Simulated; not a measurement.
# Magnetic transition of GdMg₃ from computed couplings

GdMg₃, cubic, space group Fm3̄m (No. 225), with a = 7.310 Å. Exchange couplings were calculated with the PBEsol+U functional (a plane-wave cutoff of 420 eV and 10 × 10 × 5 k-points for the magnetic cell of 8 atoms), with U = 6 eV on Gd f, in the antiferromagnetic state. A classical Heisenberg model with these couplings (pairs out to 10.3 Å, 512 spins in a periodic cell) was then sampled by Monte Carlo. The order parameter is 1 when all spins follow the pattern of the state that the couplings come from.

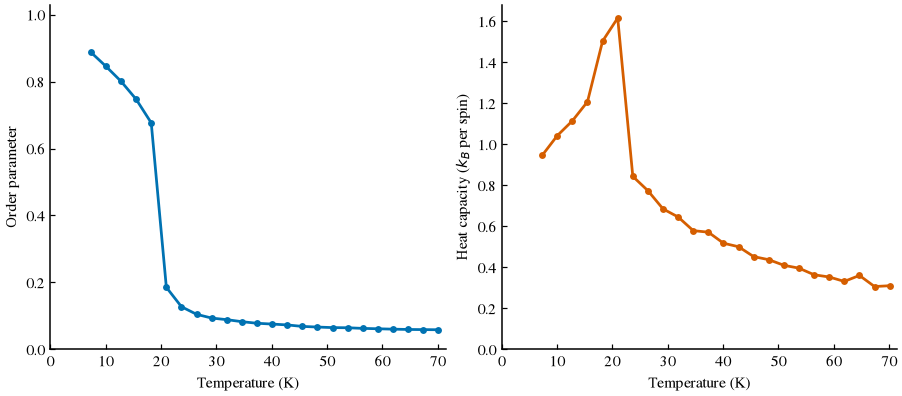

The heat capacity is highest at 21 K, and the order parameter falls through one half at 19 K. Mean-field theory with the same couplings gives 61 K, 191 % more: it leaves out fluctuations, and the small cell moves the peak down by a few per cent too. The heat capacity tends to about 1 k_B per spin at low temperature, as it must for classical spins; real, quantum spins freeze out and it goes to zero. This is the order of the calculation; it isn't set against experiment here.

Measured cost: 27 min on 4 threads of Arm Neoverse V1, shared host (SCF, exchange couplings and bands, from a saved state, PBEsol+U, spin-polarised, GdMg3, 8 atoms, k-mesh 10×10×5, cutoff 420 eV). The earlier runs whose files it reads are not counted.
